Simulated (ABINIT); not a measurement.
Two runs on TiO2 (Pbcn).

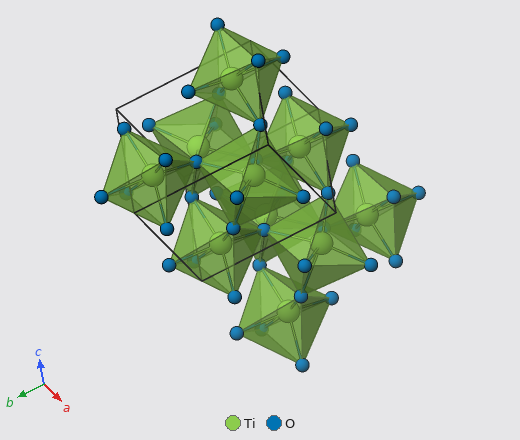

The structure (titanium green, oxygen blue). 2×1×1 cells are drawn. Some periodic images of atoms are drawn too.

```xyz
12
Lattice="4.5453 0.0000 0.0000 0.0000 5.5196 0.0000 0.0000 0.0000 4.9092" Properties=species:S:1:pos:R:3 pbc="T T T"
Ti    2.2727    3.7147    3.6819
Ti    0.0000    4.5648    1.2273
Ti    2.2727    1.8050    1.2273
Ti    0.0000    0.9548    3.6819
O     3.3115    3.4126    0.3994
O     1.0388    4.8668    4.5098
O     3.5065    4.8668    2.8540
O     1.2338    3.4126    2.0552
O     3.3115    2.1070    2.8540
O     1.0388    0.6528    2.0552
O     3.5065    0.6528    0.3994
O     1.2338    2.1070    4.5098
```

The cell and positions are those that the Materials Project relaxed with its own functionals (PBE, PBE+U or r2SCAN), kept fixed. This is not the form that TiO2 usually takes at ambient conditions.

The first (ABINIT, G0W0 on LDA, norm-conserving files, 2×2×2 mesh, 110 bands, screening to 50.3 eV, Godby-Needs plasmon pole) moved the gap on the mesh from 2.56 eV to 4.48 eV.

Question: What gap does the second give (ABINIT, G0W0 on LDA, norm-conserving files, 2×2×2 mesh, 280 bands, screening to 120.8 eV, Godby-Needs plasmon pole)?

4.12 eV, that is −0.36 eV from the first. More bands and a higher cutoff deepen the correlation part, unequally for the two edges.

The 2×2×2 mesh is coarse for this cell, which bears on the long-range parts of exchange and screening.

Measured cost of this study's runs, whether or not they are used above (ABINIT, LDA, TiO2, 12 atoms, cutoff 38 Ha), all on 4 MPI ranks of Arm Neoverse V1, shared host:

| run | k-mesh | bands | screening cutoff | frequencies | wall time |
| --- | --- | --- | --- | --- | --- |
| SCF | 4×4×4 | – | – | – | 4.2 min |
| states at fixed density | 2×2×2 | 601 | – | – | 19 min |
| screening | 2×2×2 | 110 | 1.9 Ha | plasmon pole | 98 s |
| G0W0 self-energy | 2×2×2 | 110 | 1.9 Ha | plasmon pole | 19 s |
| screening | 2×2×2 | 280 | 4.4 Ha | plasmon pole | 8.1 min |
| G0W0 self-energy | 2×2×2 | 280 | 4.4 Ha | plasmon pole | 3 min |

Each time is that of one step. Some steps read the files of earlier runs, which need not all be listed here.

[Paths, hosts, dates, memory and timing lines, banners, echoed tables and standing remarks are left out of the program output.]

[Logs are printed without paths, hosts, clocks, repeated set-up lines and the standing remarks that a program may print on its own settings, such as how far it seeks lower states.]

[Runs of the session that timed out or met a known fault of the program may be left out.]

[Hosts, paths, dates, database ids (printed as entryN), source tags and the programs' standing remarks are cut or masked in the printed files.]

[G0W0 gaps are taken among the corrected bands and points alone; a level outside them can change the order at an edge.]

[Where the unnamed code stands beside ABINIT at settings called matched, ABINIT's density can come from a denser mesh and the files from another edition; pairs whose starting gaps differed by over 0.03 eV were left out, so agreement reads better than it is.]
